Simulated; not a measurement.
# SnF4 (I4/mmm):V_F (site 1), thermodynamic levels from a 90-atom cell

Wanted: the transition levels of a vacancy in SnF4 (I4/mmm), from a cell of 90 host atoms with 1 F taken out.

Calculated with an electronic-structure code; place-levels on r2SCANh runs: charge-transition levels and formation energies with image-charge correction and potential alignment at the atomic sites.

## 1. The structure

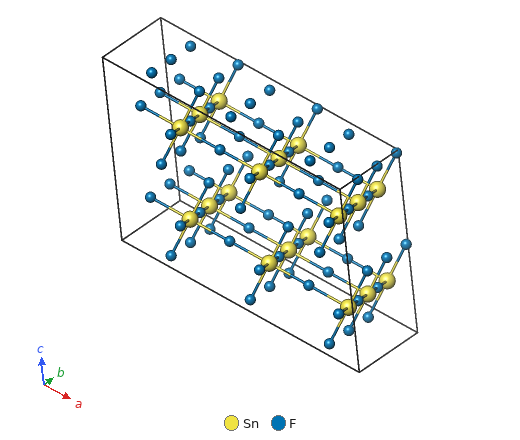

The starting structure, seen slightly off an axis (tin yellow, fluorine blue). Bonds to atoms that aren't drawn are left out. Some periodic images of atoms are drawn too.

The cell holds 89 atoms: 18 Sn and 71 F. Cell: a = 12.232 Å, b = 12.232 Å, c = 9.761 Å, α = 114.7°, β = 114.7°, γ = 90.0°. It derives from SnF4 (space group I4/mmm). Nearest the centre at fractional (0.587, 0.587, 0.760): Sn80 at 1.89 Å, F82 at 2.78 Å, F83 at 2.78 Å, F53 at 2.78 Å, F72 at 2.78 Å, F89 at 2.89 Å, F79 at 2.89 Å, F59 at 2.89 Å.

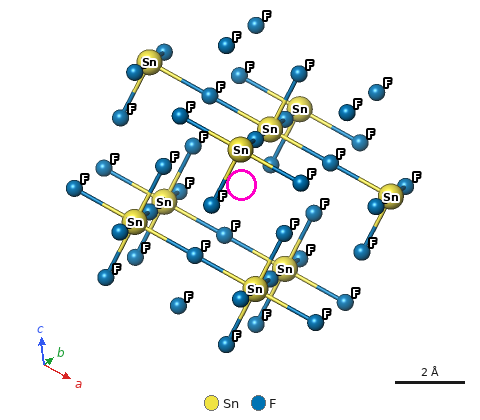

The atoms within 5 Å of the centre. A ring marks the centre wherever it is empty. Bonds to atoms that aren't drawn are left out.

Structure file:

```xyz
89
Lattice="12.2324 0.0000 0.0000 0.0000 12.2324 0.0000 -4.0775 -4.0775 7.8757" Properties=species:S:1:pos:R:3 pbc="T T T"
Sn    0.0000    0.0000    0.0000
F     2.0387    2.0387    2.0509
F     0.0000    2.0387    0.0000
F     2.0387    0.0000    0.0000
F     0.0000    0.0000    1.8869
Sn   -2.0387   -2.0387    3.9379
F     0.0000    0.0000    5.9888
F    -2.0387    0.0000    3.9379
F     0.0000   -2.0387    3.9379
F    -2.0387   -2.0387    5.8248
Sn    0.0000    4.0775    0.0000
F     2.0387    6.1162    2.0509
F     0.0000    6.1162    0.0000
F     2.0387    4.0775    0.0000
F     0.0000    4.0775    1.8869
Sn   -2.0387    2.0387    3.9379
F     0.0000    4.0775    5.9888
F    -2.0387    4.0775    3.9379
F     0.0000    2.0387    3.9379
F    -2.0387    2.0387    5.8248
Sn    0.0000    8.1549    0.0000
F     2.0387   10.1936    2.0509
F     0.0000   10.1936    0.0000
F     2.0387    8.1549    0.0000
F     0.0000    8.1549    1.8869
Sn   -2.0387    6.1162    3.9379
F     0.0000    8.1549    5.9888
F    -2.0387    8.1549    3.9379
F     0.0000    6.1162    3.9379
F    -2.0387    6.1162    5.8248
Sn    4.0775    0.0000    0.0000
F     6.1162    2.0387    2.0509
F     4.0775    2.0387    0.0000
F     6.1162    0.0000    0.0000
F     4.0775    0.0000    1.8869
Sn    2.0387   -2.0387    3.9379
F     4.0775    0.0000    5.9888
F     2.0387    0.0000    3.9379
F     4.0775   -2.0387    3.9379
F     2.0387   -2.0387    5.8248
Sn    4.0775    4.0775    0.0000
F     6.1162    6.1162    2.0509
F     4.0775    6.1162    0.0000
F     6.1162    4.0775    0.0000
F     4.0775    4.0775    1.8869
Sn    2.0387    2.0387    3.9379
F     2.0387    4.0775    3.9379
F     4.0775    2.0387    3.9379
F     2.0387    2.0387    5.8248
Sn    4.0775    8.1549    0.0000
F     6.1162   10.1936    2.0509
F     4.0775   10.1936    0.0000
F     6.1162    8.1549    0.0000
F     4.0775    8.1549    1.8869
Sn    2.0387    6.1162    3.9379
F     4.0775    8.1549    5.9888
F     2.0387    8.1549    3.9379
F     4.0775    6.1162    3.9379
F     2.0387    6.1162    5.8248
Sn    8.1549    0.0000    0.0000
F    10.1936    2.0387    2.0509
F     8.1549    2.0387    0.0000
F    10.1936    0.0000    0.0000
F     8.1549    0.0000    1.8869
Sn    6.1162   -2.0387    3.9379
F     8.1549    0.0000    5.9888
F     6.1162    0.0000    3.9379
F     8.1549   -2.0387    3.9379
F     6.1162   -2.0387    5.8248
Sn    8.1549    4.0775    0.0000
F    10.1936    6.1162    2.0509
F     8.1549    6.1162    0.0000
F    10.1936    4.0775    0.0000
F     8.1549    4.0775    1.8869
Sn    6.1162    2.0387    3.9379
F     8.1549    4.0775    5.9888
F     6.1162    4.0775    3.9379
F     8.1549    2.0387    3.9379
F     6.1162    2.0387    5.8248
Sn    8.1549    8.1549    0.0000
F    10.1936   10.1936    2.0509
F     8.1549   10.1936    0.0000
F    10.1936    8.1549    0.0000
F     8.1549    8.1549    1.8869
Sn    6.1162    6.1162    3.9379
F     8.1549    8.1549    5.9888
F     6.1162    8.1549    3.9379
F     8.1549    6.1162    3.9379
F     6.1162    6.1162    5.8248
```

The host's dielectric constants go in as inputs: 2.51 for the electrons alone, (10.99, 10.99, 4.03) with the ions, computed on the host (DFPT, PBEsol).

The cell's shortest repeat is 9.8 Å.

## 2. What was run first

Levels follow from differences of total energies between charge states, each relaxed by itself.

Random displacements of about 0.08 Å break the site symmetry at the start, so that the relaxation can reach a distorted minimum if there is one. Forces are taken at the zone centre alone. The cell holds 1 electron more than the neutral one, with a uniform background that keeps it neutral on the whole.

One of the inputs; charge, spin and start change from state to state.

Input file qm1.relax/input.yaml:

```yaml
crystal:
  lattice:
    - [4.0774553, 0.0, 0.0]
    - [0.0, 4.0774553, 0.0]
    - [-2.03872765, -2.03872765, 3.93787305]
  atoms:
    - { symbol: Sn, position: [0.0, 0.0, 0.0] }
    - { symbol: F, position: [0.760413, 0.760413, 0.520825] }
    - { symbol: F, position: [0.0, 0.5, 0.0] }
    - { symbol: F, position: [0.5, 0.0, 0.0] }
    - { symbol: F, position: [0.239587, 0.239587, 0.479175] }
  supercell: [3, 3, 2]
  defects: [{ vacancy: 46 }]
total_charge: -1
basis:
  ecutwfc: 500
  xc_grid: 2
hamiltonian:
  xc: r2scan
kpoints:
  mp_grid: { grid: [1, 1, 1] }
scf:
  occupations: { method: fixed }
  max_iter: 80
output:
  forces: true
  charged_corrections:
    epsilon: 2.51
    static_epsilon: [10.99, 10.99, 4.03]
    defect_position: [0.585203, 0.585203, 0.755609]
relax:
  f_tol: 0.02
  max_steps: 60
  random_displacement: { amplitude: 0.08, seed: 7774 }
checkpoint:
  write: "../qm1.relax.run"
  compress: false
  write_wavefunctions: true
  write_every: 100000
```

Run with:

```
dft run input.yaml --threads 32 --pin off --max-ram 131891MiB --backend cuda --events-out ev --progress --plain --runs-dir out
```

Exact exchange opens the gap and lessens the self-interaction that spreads bound carriers; this run is a single point that starts from the saved hybrid relaxation.

The run of this state that the levels use, under r2SCANh:

Input file qm1.hyb/input.yaml:

```yaml
crystal:
  checkpoint: "../qm1.hrelax.run"
  host: checkpoint
total_charge: -1
basis:
  ecutwfc: 500
  xc_grid: 2
hamiltonian:
  xc: r2scanh
kpoints:
  mp_grid: { grid: [1, 1, 1] }
scf:
  occupations: { method: fixed }
  max_iter: 80
output:
  forces: true
  charged_corrections:
    epsilon: 2.51
    static_epsilon: [10.99, 10.99, 4.03]
    defect_position: [0.585203, 0.585203, 0.755609]
  eigenvalues: true
  eigenstates: { localisation: true }
checkpoint:
  read: "../qm1.hrelax.run"
  write: "../qm1.hyb.run"
  compress: false
  write_wavefunctions: false
  write_every: 100000
```

Relaxations under r2SCAN at the zone centre alone; times on 1 × NVIDIA GB200 with 32 threads of Arm Neoverse V2, shared host:

```
charge  moment (μB)  occupations    outcome  steps  largest displacement against the far atoms (Å)   time
    −1            0        fixed  converged      7                                            0.35  5.7 s
     0            1        fixed  converged      4                                            0.13  5.6 s
    +1            0        fixed  converged      7                                            0.55  5.4 s
```

Relaxations under r2SCANh at the zone centre alone; times on 1 × NVIDIA GB200 with 32 threads of Arm Neoverse V2, shared host:

```
charge  moment (μB)  occupations    outcome  steps  largest displacement against the far atoms (Å)  time
    −1            0        fixed  converged      3                                            0.35  16 s
     0            1        fixed  converged      3                                            0.13  25 s
    +1            0        fixed  converged      4                                            0.53  20 s
```

Single points under r2SCANh at the zone centre alone; times on 1 × NVIDIA GB200 with 32 threads of Arm Neoverse V2, shared host:

```
charge  moment (μB)  occupations    outcome   time
    −1            0        fixed  converged  5.7 s
     0            1        fixed  converged   14 s
    +1            0        fixed  converged  5.8 s
```

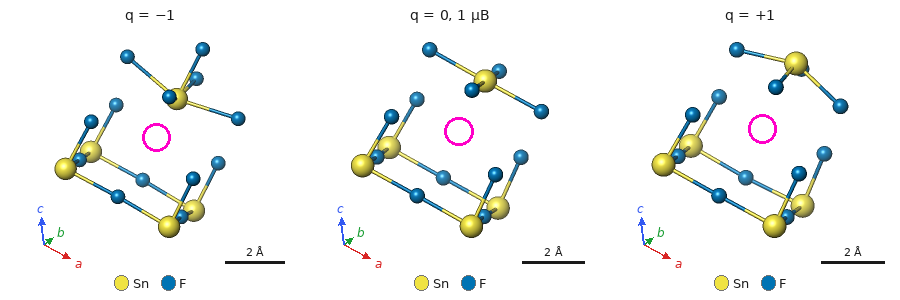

The structures near the centre after relaxation with r2SCANh, by charge. A ring marks the centre wherever it is empty.

Distances (Å) from the ideal centre to the nearest atoms after relaxation with r2SCANh:

```
charge  moment (μB)       1.      2.      3.      4.      5.      6.
    −1            0  Sn 1.53  F 2.84  F 2.84  F 2.84  F 2.84  F 2.85
     0            1  Sn 1.90  F 2.76  F 2.77  F 2.77  F 2.77  F 2.83
    +1            0  Sn 2.42  F 2.67  F 2.67  F 2.68  F 2.68  F 2.70
```

## 3. Placing the levels, r2SCAN

r2SCAN is run to see how far the result rests on the functional, though not on the errors that semilocal functionals share.

qm1.semi/input.yaml, as its differences from qm1.hyb/input.yaml of step 2:

```diff
@@ -1,3 +1,3 @@
 crystal:
-  checkpoint: "../qm1.hrelax.run"
+  checkpoint: "../qm1.relax.run"
   host: checkpoint
@@ -8,3 +8,3 @@
 hamiltonian:
-  xc: r2scanh
+  xc: r2scan
 kpoints:
@@ -23,4 +23,4 @@
 checkpoint:
-  read: "../qm1.hrelax.run"
-  write: "../qm1.hyb.run"
+  read: "../qm1.relax.run"
+  write: "../qm1.semi.run"
   compress: false
```

Wall time 1.9 s (1 × NVIDIA GB200 with 32 threads of Arm Neoverse V2, shared host); peak memory 1.6 GiB.

Input file levels.semi.yaml:

```yaml
host:
  run: host.semi.run
states: [qm1.semi.run, q0_M1.semi.run, qp1.semi.run]
geometry_from:
  qm1.semi.run: qm1.relax.run
  q0_M1.semi.run: q0_M1.relax.run
  qp1.semi.run: qp1.relax.run
chemical_potentials:
  F:
    energy: -806.855705
    dataset: <sha256 of the dataset>
```

Run with:

```
dft place-levels levels.semi.yaml -- --threads 32 --pin off --max-ram 131891MiB
```

Numbers of over 12 decimals in the logs are rounded to 6 here.

Output:

```text
(+1/0) 3.107 eV above the valence edge, 1.093 eV under the conduction edge
(0/-1) 3.502 eV above the valence edge, 0.697 eV under the conduction edge
formation energy of charge +1: +0.789 eV with the Fermi level at the valence edge
formation energy of charge 0: +3.896 eV with the Fermi level at the valence edge
formation energy of charge -1: +7.398 eV with the Fermi level at the valence edge
  edges by r2scan, gap 4.199 eV; the host is sampled to repeats of 9.76 Å
[... the lines on each state left out ...]
```

It took 0.18 s on 32 threads.

Under r2SCAN the gap is 4.20 eV, (+1/0) 3.11, (0/−1) 3.50 eV.

## 4. What a wrong or other choice does

The levels are placed again with one choice changed, to see how much they rest on it.

levels.semi.try.yaml is levels.semi.yaml with these lines changed:

```diff
+epsilon: 2.51
+static_epsilon: 2.51
```

Run with:

```
dft place-levels levels.semi.try.yaml -- --threads 32 --pin off --max-ram 131891MiB
```

Output:

```text
(+1/0) 2.748 eV above the valence edge, 1.452 eV under the conduction edge
(0/-1) 3.869 eV above the valence edge, 0.331 eV under the conduction edge
formation energy of charge +1: +1.144 eV with the Fermi level at the valence edge
formation energy of charge 0: +3.892 eV with the Fermi level at the valence edge
formation energy of charge -1: +7.761 eV with the Fermi level at the valence edge
  edges by r2scan, gap 4.199 eV; the host is sampled to repeats of 9.76 Å
[... the lines on each state left out ...]
```

It took 0.16 s on 32 threads of Arm Neoverse V2, shared host.

The change: the electronic dielectric constant for relaxed ions.

Levels in eV above the valence top; the changed ones are not the defect's:

```
           gap (eV)  (+1/0)  (0/−1)
  changed      4.20    2.75    3.87
as set up      4.20    3.11    3.50
```

The largest shift is 0.37 eV.

## 5. place-levels, r2SCANh

A charged cell interacts with its images and the background, and its potential has another zero than the host's. place-levels removes the first by a point-charge model, screened by the static dielectric constant since the ions have relaxed around the charge, and the second by comparing potentials at atoms far from the defect.

The host is a run of the defect-free crystal in the same cutoffs, grids and k-points, so that basis and sampling errors cancel in part in the differences. The host is run in a cell of 5 atoms on a matching mesh. Its band edges are searched through the zone by a band path, so the gap is smaller than, or equal to, that on the mesh.

Input file levels.hyb.yaml:

```yaml
host:
  run: host.hyb.run
states: [qm1.hyb.run, q0_M1.hyb.run, qp1.hyb.run]
geometry_from:
  qm1.hyb.run: qm1.hrelax.run
  q0_M1.hyb.run: q0_M1.hrelax.run
  qp1.hyb.run: qp1.hrelax.run
```

Run with:

```
dft place-levels levels.hyb.yaml -- --threads 32 --pin off --max-ram 131891MiB
```

Output:

```text
(+1/0) 3.826 eV above the valence edge, 1.456 eV under the conduction edge
(0/-1) 4.291 eV above the valence edge, 0.991 eV under the conduction edge
  edges by r2scanh, gap 5.283 eV; the host is sampled to repeats of 9.76 Å
  the defect's cells are sampled to repeats of 9.76 Å, like sampling
  charge +1: -166205.4781 eV with its correction of +0.159 eV, at epsilon [10.99, 10.99, 4.03], aligned at sites: -0.0879 eV, mean over 62 atomic sites at or beyond 4.88 Å from the host's site at [0.5868, 0.5868, 0.7604] by the defect at [0.5852, 0.5852, [...]
  charge 0: +0.000 eV for its dipole among its images, +0.004 omitted
  charge -1: -166194.9482 eV with its correction of +0.318 eV, at epsilon [10.99, 10.99, 4.03], aligned at sites: -0.0713 eV, mean over 62 atomic sites at or beyond 4.88 Å from the host's site at [0.5868, 0.5868, 0.7604] by the defect at [0.5852, 0.5852, [...]
  of the host: a hybrid's levels can ripple along a path where its exchange mesh is coarse, and an extremum then takes the crest, of which none of its warnings tells: converge the edges in the exchange mesh (kpoints.mp_grid)
  of states[2] (qp1.hyb.run): its energy less the host's errs by more the larger the cell: their exchange is not summed between the same points (point_sum); [...]
  of states[1] (q0_M1.hyb.run): its energy less the host's errs by more the larger the cell: their exchange is not summed between the same points (point_sum); [...]
  of states[0] (qm1.hyb.run): its energy less the host's errs by more the larger the cell: their exchange is not summed between the same points (point_sum); [...]
```

Wall time 0.19 s (32 threads).

Under r2SCANh the gap is 5.28 eV, (+1/0) 3.83, (0/−1) 4.29 eV.

Levels between the charges placed, in eV above the valence top:

```
         gap (eV)  (+1/0)  (0/−1)
r2SCANh      5.28    3.83    4.29
```

Corrections by state:

```
charge  moment (μB)  image terms and alignment (eV)  band filling (eV)                                 ε used  over the lowest of its charge, as the program ranks them, band filling apart (eV)
    +1          0.0                           0.159                  -  principal values (4.03, 10.99, 10.99)                                                                              0.000
     0          1.0                           0.000                  -                                      -                                                                              0.000
    −1          0.0                           0.318                  -  principal values (4.03, 10.99, 10.99)                                                                              0.000
```

From the program's caveats on the states, each cut to its opening words:

- charge +1, 0 (1 μB), −1: its energy less the host's errs by more the larger the cell: their exchange is not summed between the same points
- charge +1, −1: how wide its charge is, is not read beside other atoms or cores, and a band state would take no correction
- charge +1, 0 (1 μB), −1: its only k-point is the zone centre, where a defect's energies can be off by tenths of an eV or more
- charge +1: its sublattices stand up to 0.0173 Å off the host's, which by the two runs' forces adds about -0.03 eV to its energy against the host's, and moves the band [...]
- charge +1: its displacements don't fall off away from the defect: farther atoms stand 0.038 Å off the host's places
- charge 0 (1 μB): its sublattices stand up to 0.0078 Å off the host's, which by the two runs' forces adds about -0.02 eV to its energy against the host's, and moves the band [...]
- charge 0 (1 μB): flagged: stability check not made
- charge −1: its alignment with the host at atomic sites is doubtful: the mean over the far sites moves by +0.0620 eV from their farther parts to their nearer, more than [...]
- charge −1: its sublattices stand up to 0.0094 Å off the host's, which by the two runs' forces adds about -0.02 eV to its energy against the host's, and moves the band [...]
- charge −1: its displacements don't fall off away from the defect: farther atoms stand 0.03 Å off the host's places

The charge transition levels (eV, zero at the valence-band top of the host):

```
      conduction bottom  valence top
V_F1               5.28         0.00
```

```
       level  energy (eV)
V_F1  (+1/0)         3.83
V_F1  (0/−1)         4.29
```

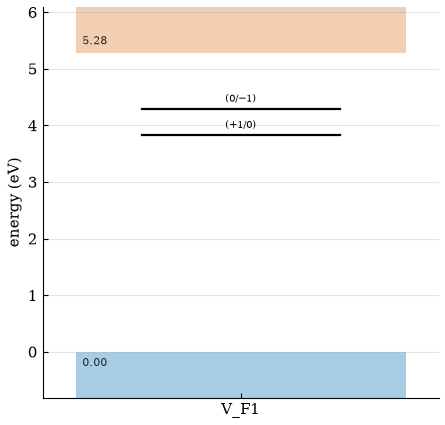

Charge transition levels. Shaded: valence and conduction bands.

## 6. Cost and result

Levels between neighbouring charges, in eV above each run's own valence top:

```
                            gap (eV)  (+1/0)  (0/−1)  GPU time a state at this stage (restarts are quicker than cold starts)
 r2SCAN, zone centre alone      4.20    3.11    3.50                                                                   3.1 s
r2SCANh, zone centre alone      5.28    3.83    4.29                                                                   8.5 s
```

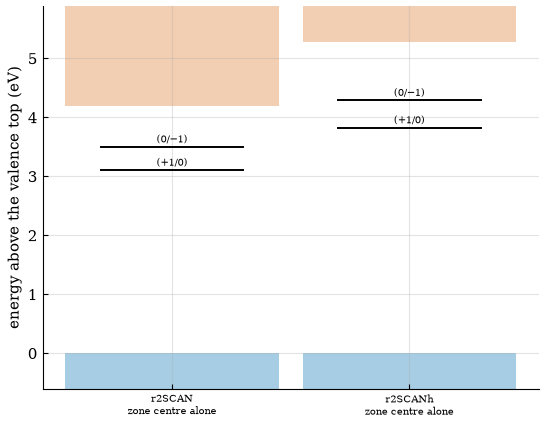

Levels between stable charges at each rung, each against its own band edges (shaded).

## 7. What came out

- gap of the host: 5.28 eV (r2SCANh)
- level (plus 1/0): 3.83 eV above the valence top
- level (0/minus 1): 4.29 eV above the valence top
- lowest of the charges placed, just above the valence top (0.02 eV): +1
- lowest of the charges placed, just below the conduction bottom (0.02 eV): −1

What this shows: Of the charges placed (−1, 0 and +1), the lowest changes at 3.83 eV (+1/0) and 4.29 eV (0/−1) above the valence top, in a gap of 5.28 eV. Charges above +1 and below −1 were not placed, so these runs say nothing of levels that involve them. States placed: +1 at 0 μB; 0 at 1 μB; −1 at 0 μB. Other spin states or structures, where not listed, weren't placed. The program doubts the alignment of potentials for at least one state, a sign that the cell is small. Keep in mind: sampling at the zone centre alone can move energies of charged and open-shell states by tenths of an eV or more in cells of this size; spin–orbit coupling, which can matter with heavy atoms, is left out.

[Logs are printed without paths, hosts, clocks, repeated set-up lines and the standing remarks that a program may print on its own settings, such as how far it seeks lower states.]

[Hosts, paths, dates, database ids (printed as entryN), source tags and the programs' standing remarks are cut or masked in the printed files.]

[Where a table of states has a column of steps, it counts the stored structures, which are thinned; the runs took as many ionic steps or more.]

[A defect's name tells the site on which it was built; relaxed atoms can leave that site.]

[For some hosts the program warned that the k-mesh of the response run may be too coarse for force constants and the static dielectric constant; such warnings are not shown here.]
